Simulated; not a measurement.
# NaZr3Sc: from a guess to a relaxed structure, part 2 of 3

The task: take a trial cell of NaZr3Sc to zero force and stress.

DFT PBE, scalar-relativistic, plane waves, PAW.

## Step 3: Rough relaxation on the coarse mesh

Input file input.yaml:

```yaml
crystal:
  lattice:
    - [4.46560288, 0.0, 0.0]
    - [0.0, 4.46560288, 0.0]
    - [0.0, 0.0, 4.46560288]
  atoms:
    - { symbol: Na, position: [0.0, 0.0, 0.0] }
    - { symbol: Zr, position: [0.0, 0.5, 0.0] }
    - { symbol: Zr, position: [0.0, 0.0, 0.5] }
    - { symbol: Zr, position: [0.5, 0.0, 0.0] }
    - { symbol: Sc, position: [0.5, 0.5, 0.5] }
basis:
  ecutwfc: 420
kpoints:
  mp_grid: { grid: [4, 4, 4] }
hamiltonian:
  xc: pbe
scf:
  occupations: { method: gaussian, width: 0.1 }
  lower_state_search: "off"
output:
  forces: true
  stress: true
  eigenvalues: true
relax:
  adjacent_minimum: "off"
  f_tol: 0.04
  max_steps: 70
  cell: { stress_tol: 0.4 }
```

On the command line:

```sh
> dft run input.yaml --threads 1 --pin off --max-ram 2560MiB --backend cpu --events-out ev --progress --plain --runs-dir out
```

What it wrote:

```text
Warning: RAYON_NUM_THREADS=1 ignored (pool sized by the plan → 1); use --threads N
Engine: dft, x86_64-unknown-linux-gnu
Pseudopotentials: kind: paw
Pseudopotential: Na, paw, valence charge 9, recommended cutoff 420 eV (normal), Na.paw
Pseudopotential: Zr, paw, valence charge 12, recommended cutoff 420 eV (normal), Zr.paw
Pseudopotential: Sc, paw, valence charge 11, recommended cutoff 420 eV (normal), Sc.paw
Functional definition: PBE
  parameter kappa = 0.804
  parameter beta = 0.06672455060314922
  exchange = pbe_x(kappa = kappa, mu = beta*pi^2/3)
  correlation = pbe_c(beta = beta)
Crystal: 5 atoms, lattice volume = 89.051 Å³
Basis set: ecut = 420 eV, 1743 PW (Γ), exchange–correlation on 60×60×60 points (8 copies of the dense FFT grid, shifted against one another)
Bands: 34, of which v1, the nominal top of the filled ones, is band 28 counted from 1 (27 counted from 0)
Symmetry: 48 space group operations
Space group: Pm-3m (ITA 221), of the structure as read, at distance tolerance 4.5e-5 Å
k-points: 10 of 64
Non-local potential: Na, projectors of the file, l = 0: 3, l = 1: 2, l = 2: 1
Non-local potential: Zr, projectors of the file, l = 0: 3, l = 1: 2, l = 2: 2, l = 3: 2
Non-local potential: Sc, projectors of the file, l = 0: 3, l = 1: 2, l = 2: 3, l = 3: 1
PAW form: soft (Blöchl's): semilocal exchange-correlation on the pseudo side does not see the compensation charge
PAW one-centre angular grid: Na, 110 points (default); XC on 64 Gauss nodes
PAW one-centre angular grid: Zr, 590 points (default); XC on 64 Gauss nodes
PAW one-centre angular grid: Sc, 590 points (default); XC on 64 Gauss nodes
Initial density: superposition of atomic densities (neutral atoms: chi_scale 0, normalization atom), corrected by the library's trained network
Initial wavefunctions: pseudopotential atomic-orbital guess
Functional: x = pbe(κ = 0.804, μ = 0.2195149727645171), c = pbe(β = 0.06672455060314922)
SCF iter   1: F=—  HF=-16163.692560 eV  |F-HF|=—  |Δ(HF+E_count)|=         —  Δρ=1.04e-2  dr2=1.40e-1  ethr=1.77e-3  ⟨swp⟩=4.0  Hψ=1278  notcnv=0
preconditioner: auto → Resta (q_TF=auto, 2.525 Å⁻¹)  ε∞=33.4  [insulator: Δε(μ)=0.101 eV  Ē_g=2.764 eV  σ=0.100 eV  W_gap=0.51  n_scr=26 (ndim 8)  ℏωp=15.7 eV  f_vac=0.000  D(μ)=4.84/eV (n_scr^D=32)  ε∞_Penn≈33.4]
SCF iter   2: F=—  HF=-16163.664539 eV  |F-HF|=—  |Δ(HF+E_count)|=   2.80e-2  Δρ=5.36e-3  dr2=2.65e-2  ethr=2.49e-4  ⟨swp⟩=2.0  Hψ=622  notcnv=0  defer=7
SCF iter   3: F=—  HF=-16163.659722 eV  |F-HF|=—  |Δ(HF+E_count)|=   4.82e-3  Δρ=2.83e-3  dr2=7.42e-3  ethr=4.74e-5  ⟨swp⟩=2.1  Hψ=429  notcnv=0  defer=7
SCF iter   4: F=—  HF=-16163.657703 eV  |F-HF|=—  |Δ(HF+E_count)|=   2.02e-3  Δρ=5.45e-4  dr2=3.21e-4  ethr=1.33e-5  ⟨swp⟩=2.0  Hψ=412  notcnv=0  defer=7
SCF iter   5: F=—  HF=-16163.657594 eV  |F-HF|=—  |Δ(HF+E_count)|=   1.08e-4  Δρ=1.44e-4  dr2=7.21e-6  ethr=5.73e-7  ⟨swp⟩=2.0  Hψ=609  notcnv=0  defer=7
SCF iter   6: F=—  HF=-16163.658354 eV  |F-HF|=—  |Δ(HF+E_count)|=   7.60e-4  Δρ=2.78e-5  dr2=5.82e-7  ethr=1.29e-8  ⟨swp⟩=2.0  Hψ=613  notcnv=0  defer=7
SCF iter   7: F=-16163.658354 eV  HF=-16163.658354 eV  |F-HF|=4.09e-9  |Δ(HF+E_count)|=   7.66e-8  Δρ=5.89e-6  dr2=2.10e-8  ethr=1.79e-10  ⟨swp⟩=7.2  Hψ=1360  notcnv=0
SCF 1 converged in 7 iterations: F = -16163.658354 eV  dr2 = 2.10e-8
relax step   1: F+E_penalty+E_count = -16163.65835401 eV  Δ(F+E_penalty+E_count) = +0.000e0 eV  max|allowed force component| = 1.524e-29 eV/Å  Δτ_max = 0.0000 Å  P = +39.874 GPa  Ω = 89.051 Å³  (7 SCF iters, dr2 threshold 1.00e-7 eV, accepted)
Crystal: 5 atoms, lattice volume = 102.720 Å³
Basis set: ecut = 420 eV, 2007 PW (Γ), exchange–correlation on 60×60×60 points (8 copies of the dense FFT grid, shifted against one another)
Initial density: handed on by an earlier stage of this run
Initial wavefunctions: those handed on with the density
iter 1 solved again at ethr=4.23e-4 eV; its pass at ethr=3.10e-3 eV (dr2=2.37e-1 eV) is discarded
SCF iter   1: F=—  HF=-16166.116145 eV  |F-HF|=—  |Δ(HF+E_count)|=         —  Δρ=9.78e-3  dr2=2.40e-1  ethr=4.23e-4  ⟨swp⟩=1.1  Hψ=1656  notcnv=0
preconditioner: auto → Resta (q_TF=auto, 2.466 Å⁻¹)  ε∞=36.1  [insulator: Δε(μ)=0.096 eV  Ē_g=2.473 eV  σ=0.100 eV  W_gap=0.50  n_scr=26 (ndim 8)  ℏωp=14.7 eV  f_vac=0.000  D(μ)=5.59/eV (n_scr^D=56)  ε∞_Penn≈36.1]
SCF iter   2: F=—  HF=-16166.083321 eV  |F-HF|=—  |Δ(HF+E_count)|=   3.28e-2  Δρ=4.65e-3  dr2=2.28e-2  ethr=4.23e-4  ⟨swp⟩=2.5  Hψ=466  notcnv=0
preconditioner: auto → Kerker (q_TF=auto, 2.466 Å⁻¹)  [metal: Δε(μ)=0.074 eV  Ē_g=2.498 eV  σ=0.100 eV  W_gap=0.40  n_scr=26 (ndim 8)  ℏωp=14.7 eV  f_vac=0.000  D(μ)=5.93/eV (n_scr^D=56)]
SCF iter   3: F=—  HF=-16166.079614 eV  |F-HF|=—  |Δ(HF+E_count)|=   3.71e-3  Δρ=2.73e-3  dr2=9.90e-3  ethr=4.08e-5  ⟨swp⟩=2.0  Hψ=389  notcnv=0
SCF iter   4: F=—  HF=-16166.076827 eV  |F-HF|=—  |Δ(HF+E_count)|=   2.79e-3  Δρ=4.02e-4  dr2=1.96e-4  ethr=1.77e-5  ⟨swp⟩=2.4  Hψ=505  notcnv=0
SCF iter   5: F=—  HF=-16166.077636 eV  |F-HF|=—  |Δ(HF+E_count)|=   8.09e-4  Δρ=1.51e-4  dr2=1.08e-5  ethr=3.51e-7  ⟨swp⟩=2.0  Hψ=606  notcnv=0
SCF iter   6: F=—  HF=-16166.077633 eV  |F-HF|=—  |Δ(HF+E_count)|=   3.06e-6  Δρ=2.78e-5  dr2=6.17e-7  ethr=1.92e-8  ⟨swp⟩=2.0  Hψ=596  notcnv=0
SCF iter   7: F=-16166.077633 eV  HF=-16166.077633 eV  |F-HF|=8.38e-8  |Δ(HF+E_count)|=   7.25e-8  Δρ=7.79e-6  dr2=1.12e-7  ethr=8.93e-10  ⟨swp⟩=5.5  Hψ=1247  notcnv=0
SCF 2 converged in 7 iterations: F = -16166.077633 eV  dr2 = 1.12e-7
relax step   2: F+E_penalty+E_count = -16166.07763261 eV  Δ(F+E_penalty+E_count) = -2.419e0 eV  max|allowed force component| = 5.162e-29 eV/Å  Δτ_max = 0.0000 Å  P = +18.945 GPa  Ω = 102.720 Å³  energy of the carried Pulay correction = -2.466e-3 eV  (7 SCF iters, dr2 threshold 5.00e-7 eV, accepted)
Crystal: 5 atoms, lattice volume = 117.721 Å³
Basis set: ecut = 420 eV, 2325 PW (Γ), exchange–correlation on 60×60×60 points (8 copies of the dense FFT grid, shifted against one another)
iter 1 solved again at ethr=4.26e-4 eV; its pass at ethr=3.10e-3 eV (dr2=2.38e-1 eV) is discarded
SCF iter   1: F=—  HF=-16167.208545 eV  |F-HF|=—  |Δ(HF+E_count)|=         —  Δρ=8.46e-3  dr2=2.45e-1  ethr=4.26e-4  ⟨swp⟩=1.0  Hψ=1699  notcnv=0
preconditioner: auto → Resta (q_TF=auto, 2.411 Å⁻¹)  ε∞=38.9  [insulator: Δε(μ)=0.119 eV  Ē_g=2.223 eV  σ=0.100 eV  W_gap=0.55  n_scr=26 (ndim 8)  ℏωp=13.7 eV  f_vac=0.000  D(μ)=5.72/eV (n_scr^D=56)  ε∞_Penn≈38.9]
SCF iter   2: F=—  HF=-16167.183427 eV  |F-HF|=—  |Δ(HF+E_count)|=   2.51e-2  Δρ=3.78e-3  dr2=4.37e-2  ethr=4.26e-4  ⟨swp⟩=2.0  Hψ=406  notcnv=0
preconditioner: auto → Kerker (q_TF=auto, 2.411 Å⁻¹)  [metal: Δε(μ)=0.102 eV  Ē_g=2.235 eV  σ=0.100 eV  W_gap=0.48  n_scr=26 (ndim 8)  ℏωp=13.7 eV  f_vac=0.000  D(μ)=6.28/eV (n_scr^D=56)]
SCF iter   3: F=—  HF=-16167.176582 eV  |F-HF|=—  |Δ(HF+E_count)|=   6.85e-3  Δρ=1.05e-3  dr2=2.04e-3  ethr=7.80e-5  ⟨swp⟩=2.0  Hψ=380  notcnv=0
SCF iter   4: F=—  HF=-16167.176039 eV  |F-HF|=—  |Δ(HF+E_count)|=   5.43e-4  Δρ=1.94e-4  dr2=6.36e-5  ethr=3.64e-6  ⟨swp⟩=2.0  Hψ=438  notcnv=0
SCF iter   5: F=—  HF=-16167.176055 eV  |F-HF|=—  |Δ(HF+E_count)|=   1.64e-5  Δρ=3.51e-5  dr2=1.29e-6  ethr=1.14e-7  ⟨swp⟩=2.0  Hψ=610  notcnv=0
SCF iter   6: F=-16167.176055 eV  HF=-16167.176055 eV  |F-HF|=8.16e-8  |Δ(HF+E_count)|=   1.98e-7  Δρ=1.21e-5  dr2=1.06e-7  ethr=8.93e-10  ⟨swp⟩=6.7  Hψ=1469  notcnv=0
SCF 3 converged in 6 iterations: F = -16167.176055 eV  dr2 = 1.06e-7
relax step   3: F+E_penalty+E_count = -16167.17605516 eV  Δ(F+E_penalty+E_count) = -1.098e0 eV  max|allowed force component| = 3.255e-29 eV/Å  Δτ_max = 0.0000 Å  P = +5.716 GPa  Ω = 117.721 Å³  energy of the carried Pulay correction = -4.801e-3 eV  (6 SCF iters, dr2 threshold 5.00e-7 eV, accepted)
Crystal: 5 atoms, lattice volume = 125.634 Å³
Basis set: ecut = 420 eV, 2517 PW (Γ), exchange–correlation on 60×60×60 points (8 copies of the dense FFT grid, shifted against one another)
iter 1 solved again at ethr=7.04e-5 eV; its pass at ethr=3.10e-3 eV (dr2=3.94e-2 eV) is discarded
SCF iter   1: F=—  HF=-16167.346769 eV  |F-HF|=—  |Δ(HF+E_count)|=         —  Δρ=3.43e-3  dr2=4.02e-2  ethr=7.04e-5  ⟨swp⟩=1.3  Hψ=1716  notcnv=0
preconditioner: auto → Kerker (q_TF=auto, 2.385 Å⁻¹)  [metal: Δε(μ)=0.026 eV  Ē_g=2.116 eV  σ=0.100 eV  W_gap=0.14  n_scr=26 (ndim 8)  ℏωp=13.3 eV  f_vac=0.000  D(μ)=7.58/eV (n_scr^D=80)]
SCF iter   2: F=—  HF=-16167.342454 eV  |F-HF|=—  |Δ(HF+E_count)|=   4.32e-3  Δρ=1.63e-3  dr2=8.09e-3  ethr=7.04e-5  ⟨swp⟩=1.7  Hψ=356  notcnv=0
SCF iter   3: F=—  HF=-16167.340930 eV  |F-HF|=—  |Δ(HF+E_count)|=   1.52e-3  Δρ=4.81e-4  dr2=5.44e-4  ethr=1.44e-5  ⟨swp⟩=2.0  Hψ=397  notcnv=0
SCF iter   4: F=—  HF=-16167.340758 eV  |F-HF|=—  |Δ(HF+E_count)|=   1.71e-4  Δρ=9.58e-5  dr2=9.77e-6  ethr=9.71e-7  ⟨swp⟩=2.0  Hψ=439  notcnv=0
SCF iter   5: F=—  HF=-16167.340111 eV  |F-HF|=—  |Δ(HF+E_count)|=   6.47e-4  Δρ=2.48e-5  dr2=4.61e-7  ethr=8.93e-10  ⟨swp⟩=5.4  Hψ=1610  notcnv=0
SCF iter   6: F=-16167.340111 eV  HF=-16167.340111 eV  |F-HF|=2.02e-8  |Δ(HF+E_count)|=   1.76e-7  Δρ=7.86e-6  dr2=6.90e-8  ethr=8.23e-10  ⟨swp⟩=2.5  Hψ=1235  notcnv=0
SCF 4 converged in 6 iterations: F = -16167.340111 eV  dr2 = 6.90e-8
relax step   4: F+E_penalty+E_count = -16167.34011121 eV  Δ(F+E_penalty+E_count) = -1.641e-1 eV  max|allowed force component| = 1.956e-29 eV/Å  Δτ_max = 0.0000 Å  P = +1.214 GPa  Ω = 125.634 Å³  energy of the carried Pulay correction = -5.904e-3 eV  (6 SCF iters, dr2 threshold 5.00e-7 eV, accepted)
Crystal: 5 atoms, lattice volume = 128.291 Å³
iter 1 solved again at ethr=5.67e-6 eV; its pass at ethr=3.10e-3 eV (dr2=3.18e-3 eV) is discarded
SCF iter   1: F=—  HF=-16167.350884 eV  |F-HF|=—  |Δ(HF+E_count)|=         —  Δρ=1.03e-3  dr2=3.51e-3  ethr=5.67e-6  ⟨swp⟩=2.0  Hψ=1698  notcnv=0
preconditioner: auto → Kerker (q_TF=auto, 2.376 Å⁻¹)  [metal: Δε(μ)=0.046 eV  Ē_g=2.084 eV  σ=0.100 eV  W_gap=0.26  n_scr=26 (ndim 8)  ℏωp=13.1 eV  f_vac=0.000  D(μ)=7.86/eV (n_scr^D=80)]
SCF iter   2: F=—  HF=-16167.350474 eV  |F-HF|=—  |Δ(HF+E_count)|=   4.09e-4  Δρ=5.07e-4  dr2=7.72e-4  ethr=5.67e-6  ⟨swp⟩=1.8  Hψ=357  notcnv=0
SCF iter   3: F=—  HF=-16167.350305 eV  |F-HF|=—  |Δ(HF+E_count)|=   1.69e-4  Δρ=1.53e-4  dr2=6.12e-5  ethr=1.38e-6  ⟨swp⟩=2.0  Hψ=399  notcnv=0
SCF iter   4: F=—  HF=-16167.349405 eV  |F-HF|=—  |Δ(HF+E_count)|=   9.00e-4  Δρ=3.47e-5  dr2=9.48e-7  ethr=1.09e-7  ⟨swp⟩=2.0  Hψ=448  notcnv=0
iter 5 did not close the SCF: its close was put off for the readings that it lacked (scf_convergence_deferred on its scf_iter line)
SCF iter   5: F=-16167.349405 eV  HF=-16167.349405 eV  |F-HF|=1.18e-7  |Δ(HF+E_count)|=   8.55e-8  Δρ=1.08e-5  dr2=9.31e-8  ethr=1.69e-9  ⟨swp⟩=2.0  Hψ=586  notcnv=0
SCF iter   6: F=-16167.349405 eV  HF=-16167.349405 eV  |F-HF|=2.94e-9  |Δ(HF+E_count)|=   5.68e-8  Δρ=2.77e-6  dr2=1.02e-8  ethr=1.66e-10  ⟨swp⟩=2.3  Hψ=1088  notcnv=0
the search or the solves at the SCF's close seem to have found levels that the self-consistency loop had missed (the run counts 1). By its estimate they hold under 1e-12 electrons; where the run keeps them, the occupations were computed again with them
SCF 5 converged in 6 iterations: F = -16167.349405 eV  dr2 = 1.02e-8
relax step   5: F+E_penalty+E_count = -16167.34940527 eV  Δ(F+E_penalty+E_count) = -9.294e-3 eV  max|allowed force component| = 7.599e-30 eV/Å  Δτ_max = 0.0000 Å  P = -0.037 GPa  Ω = 128.291 Å³  energy of the carried Pulay correction = -6.257e-3 eV  (6 SCF iters, dr2 threshold 5.00e-7 eV, accepted)
Basis set: ecut = 420 eV, 2517 PW (Γ), exchange–correlation on 72×72×72 points (8 copies of the dense FFT grid, shifted against one another)
Initial wavefunctions: pseudopotential atomic-orbital guess (no wavefunctions were taken with the density)
iter 1 solved again at ethr=1.30e-7 eV; its pass at ethr=3.10e-3 eV (dr2=7.30e-5 eV) is discarded
SCF iter   1: F=—  HF=-16167.370569 eV  |F-HF|=—  |Δ(HF+E_count)|=         —  Δρ=8.59e-4  dr2=7.63e-5  ethr=1.30e-7  ⟨swp⟩=3.1  Hψ=2289  notcnv=0
preconditioner: auto → Kerker (q_TF=auto, 2.376 Å⁻¹)  [metal: Δε(μ)=0.050 eV  Ē_g=2.086 eV  σ=0.100 eV  W_gap=0.27  n_scr=26 (ndim 8)  ℏωp=13.1 eV  f_vac=0.000  D(μ)=7.89/eV (n_scr^D=80)]
SCF iter   2: F=—  HF=-16167.371897 eV  |F-HF|=—  |Δ(HF+E_count)|=   1.33e-3  Δρ=4.19e-4  dr2=1.44e-5  ethr=1.30e-7  ⟨swp⟩=2.0  Hψ=576  notcnv=0
SCF iter   3: F=—  HF=-16167.372360 eV  |F-HF|=—  |Δ(HF+E_count)|=   4.63e-4  Δρ=9.47e-5  dr2=1.50e-6  ethr=2.57e-8  ⟨swp⟩=2.8  Hψ=626  notcnv=0
SCF iter   4: F=—  HF=-16167.372389 eV  |F-HF|=—  |Δ(HF+E_count)|=   2.94e-5  Δρ=7.37e-6  dr2=4.78e-8  ethr=2.68e-9  ⟨swp⟩=2.0  Hψ=413  notcnv=0
SCF iter   5: F=—  HF=-16167.372389 eV  |F-HF|=—  |Δ(HF+E_count)|=   8.93e-8  Δρ=2.01e-6  dr2=1.22e-8  ethr=8.54e-11  ⟨swp⟩=2.0  Hψ=569  notcnv=0
SCF iter   6: F=-16167.372389 eV  HF=-16167.372389 eV  |F-HF|=4.98e-10  |Δ(HF+E_count)|=  9.82e-10  Δρ=4.97e-7  dr2=7.95e-10  ethr=5.71e-12  ⟨swp⟩=4.2  Hψ=1065  notcnv=0
SCF 6 converged in 6 iterations: F = -16167.372389 eV  dr2 = 7.95e-10
relax step   6: F+E_penalty+E_count = -16167.37238921 eV  Δ(F+E_penalty+E_count) = -2.298e-2 eV  max|allowed force component| = 4.497e-30 eV/Å  Δτ_max = 0.0000 Å  P = +0.287 GPa  Ω = 128.291 Å³  stress off target by 2.87e-1 GPa  SCF on the basis re-selected at this cell (its energy is not comparable with the rows above)  (6 SCF iters)
basis re-selected at this cell: Δ(F+E_penalty+E_count) = -2.298e-2 eV, ΔP = +0.324 GPa vs the last step (what re-selecting the basis moved, of the pressure what is left beyond the Pulay correction that the steps carried, after the strain that the cell walked since its last selection, with what the two solves' SCF thresholds leave and, on support functions, any second-order correction that the steps lacked; it is no measure of the basis error at this ecutwfc). The dense FFT grid was sized anew with the basis: this SCF ran on 36×36×36 points, the steps before it on 30×30×30, so part of this shift can come from that change (see relax.cell in the input reference). This SCF's stress stands 2.87e-1 GPa from its target on what of the cell is left free (relax.cell.stress_tol is 4.00e-1 GPa) and its largest allowed force component is 4.50e-30 eV/Å (relax.f_tol is 4.00e-2 eV/Å): within both
SCF converged after 6 iterations
Free energy (F): -16167.372389 eV
Harris-Foulkes:  -16167.372389 eV  (|F-HF|=4.98e-10)
Internal energy: -16167.332939 eV  (E = F + TS)
E sigma→0 (E₀):  -16167.352664 eV
Entropy (-TS):   -0.039450 eV (-7.890 meV/atom)
Fermi energy:    9.758525 eV
--- Per-component energies (eV) ---
  E_band       = -788.301122
  E_kinetic    = 1369.097642
  E_local      = -4570.833610  (includes V_loc(G=0)·N_el)
  E_nonlocal   = 441.675433
  E_hartree    = 1555.609943
  E_xc         = -622.407161
  E_vxc        = -744.167003  (∫ρ·V_xc dr)
  E_paw        = -10080.036411  (= ΣΔE_a)
  E_vpaw       = -395.292560  (= ΣTr[D̂ρ^β])
  E_aug_tail   = 0.000052  (compensation charges beyond the density's cutoff)
  E_ewald      = -4260.438828
  E_smearing   = -0.039450  (= −TS)
  E_closure    = -0.000000  (closes the sum)
  Σ components = -16167.372389   (vs F -16167.372389, Δ=0.00e0)
--- Forces (eV/Å), atoms counted from 1 ---
  atom   1  Na    -0.00000000     0.00000000     0.00000000
  atom   2  Zr    -0.00000000    -0.00000000    -0.00000000
  atom   3  Zr    -0.00000000     0.00000000    -0.00000000
  atom   4  Zr    -0.00000000     0.00000000     0.00000000
  atom   5  Sc     0.00000000     0.00000000    -0.00000000
  max |Σ_I F_I| component: 5.65e-30 eV/Å
--- Stress (GPa, compression-positive) ---
        0.287299       0.000000       0.000000
        0.000000       0.287299      -0.000000
        0.000000      -0.000000       0.287299
  P = ⅓ Tr σ = 0.2873 GPa (2.873 kbar)
--- Band table (eV; the first three rows and the last of 10) ---
  k-point 0: bands = ["-43.3445", "-40.4368", "-39.4322", "-39.4069", "-39.4069", "-19.0016", "-19.0016", "-19.0016", "-17.7838", "-17.7838", "-17.7838", "-17.3559", "-17.3559", "-17.3559", "-17.3384", "-17.3384", "-17.3384", "-15.1016", "-15.1016", "-15.1016", "4.8946", "7.8491", "8.2125", "8.2125", "8.3296", "8.3296", "8.3296", "10.6060", "10.6060", "10.6060", "11.2116", "11.2116", "11.2116", "11.6838"]
  k-point 1: bands = ["-43.3435", "-40.4368", "-39.4297", "-39.4116", "-39.4068", "-19.0007", "-19.0007", "-19.0006", "-17.7720", "-17.7720", "-17.6814", "-17.3625", "-17.3625", "-17.3585", "-17.3573", "-17.3447", "-17.3447", "-15.2142", "-15.1032", "-15.1032", "5.3581", "7.8015", "8.3138", "8.5248", "8.5879", "8.5906", "8.5906", "10.2497", "10.4259", "10.4259", "10.5544", "10.8403", "10.8403", "11.3838"]
  k-point 2: bands = ["-43.3426", "-40.4367", "-39.4239", "-39.4197", "-39.4068", "-18.9999", "-18.9999", "-18.9997", "-17.7594", "-17.7594", "-17.5447", "-17.4051", "-17.3729", "-17.3729", "-17.3588", "-17.3480", "-17.3480", "-15.3344", "-15.1047", "-15.1047", "6.4367", "6.7437", "8.7462", "8.8301", "9.1345", "9.1826", "9.1826", "9.5174", "9.5174", "9.7945", "10.5527", "10.7779", "11.4217", "11.5089"]
  k-point 9: bands = ["-43.3388", "-40.4366", "-39.4196", "-39.4196", "-39.4196", "-19.0040", "-19.0040", "-19.0040", "-17.7244", "-17.4672", "-17.4672", "-17.4672", "-17.4522", "-17.4522", "-17.2799", "-17.2799", "-17.2799", "-15.3477", "-15.3477", "-15.3477", "7.4917", "7.4917", "7.4917", "7.6544", "9.9601", "9.9601", "9.9601", "10.3996", "10.4278", "10.4278", "10.4278", "10.4634", "10.4634", "10.4634"]
--- Relaxed structure (5 steps of the walk, 5 accepted, 1 SCFs on fresh bases) ---
  F+E_penalty+E_count = -16167.37238921 eV   max|allowed force component| = 4.497e-30 eV/Å   (the final SCF, on the basis selected at the relaxed cell)
  cell:  # Å, volume = 128.2907 Å³
    - [5.043496639889559, 2.7284007545485834e-34, 2.8246972517679455e-33]
    - [1.604941620322695e-35, 5.043496639889559, 2.5679065925163143e-34]
    - [4.365441207277735e-33, 0.0, 5.043496639889559]
  atoms:
    - { symbol: Na, position: [-2.1114801904603494e-36, 1.1231277609288988e-36, 1.1231277608792141e-36] }
    - { symbol: Zr, position: [2.1564053006084443e-36, 0.5, 5.233273302360519e-48] }
    - { symbol: Zr, position: [8.086519875001616e-37, -1.6997406365340366e-47, 0.5] }
    - { symbol: Zr, position: [0.5, -1.3477533130500926e-36, -4.492511043587726e-37] }
    - { symbol: Sc, position: [0.5, 0.5, 0.5] }
```

Wall time 7.5 s (1 thread of Intel Xeon 6975P-C (Granite Rapids), shared host); peak memory 0.47 GiB.

Relaxation path:

| step | E - E(step 1) (eV/cell) | largest force component (eV/Å) | pressure (GPa) | volume (Å³) |
| --- | --- | --- | --- | --- |
| 1 | 0.0000 | 0.0000 | 39.87 | 89.05 |
| 2 | -2.4193 | 0.0000 | 18.95 | 102.72 |
| 3 | -3.5177 | 0.0000 | 5.72 | 117.72 |
| 4 | -3.6818 | 0.0000 | 1.21 | 125.63 |
| 5 | -3.6911 | 0.0000 | -0.04 | 128.29 |
| 6 | -3.7140 | 0.0000 | 0.29 | 128.29 |

Step 1 is the start. Step 6 repeats the geometry before it on a plane-wave basis chosen anew for that cell, so its energy need not be comparable with the rows above.

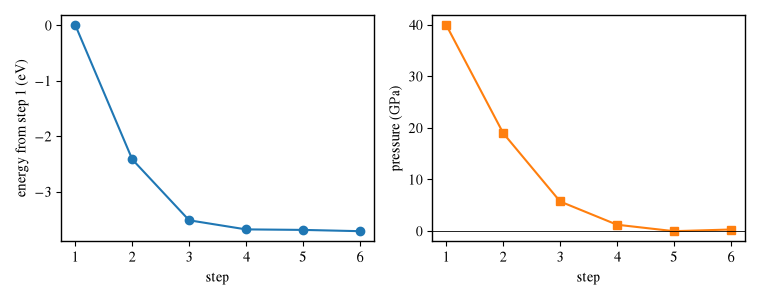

Energy and pressure along the relaxation.

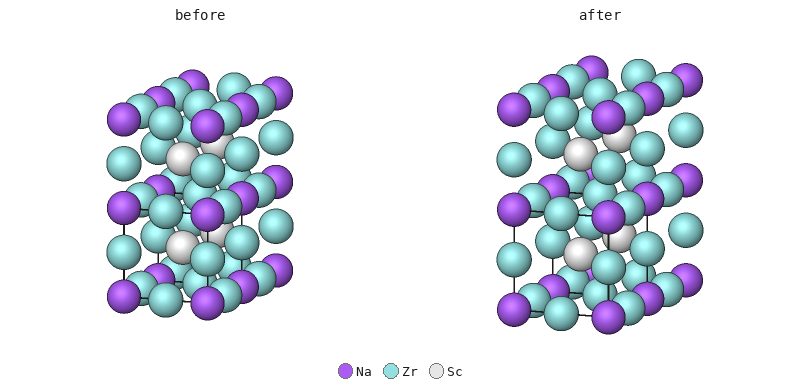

Before and after, at one scale.

|  | before | after | change |
| --- | --- | --- | --- |
| a (Å) | 4.466 | 5.043 | +12.9 % |
| b (Å) | 4.466 | 5.043 | +12.9 % |
| c (Å) | 4.466 | 5.043 | +12.9 % |
| volume (Å³/atom) | 17.81 | 25.66 | +44.1 % |
| shortest distance (Å) | 2.233 | 2.522 | +12.9 % |
| space group (0.01 Å) | Pm-3m | Pm-3m | same |

The run keeps the 48 symmetry operations of the start, so it could not have lowered the symmetry.

[end of part 2 of 3]
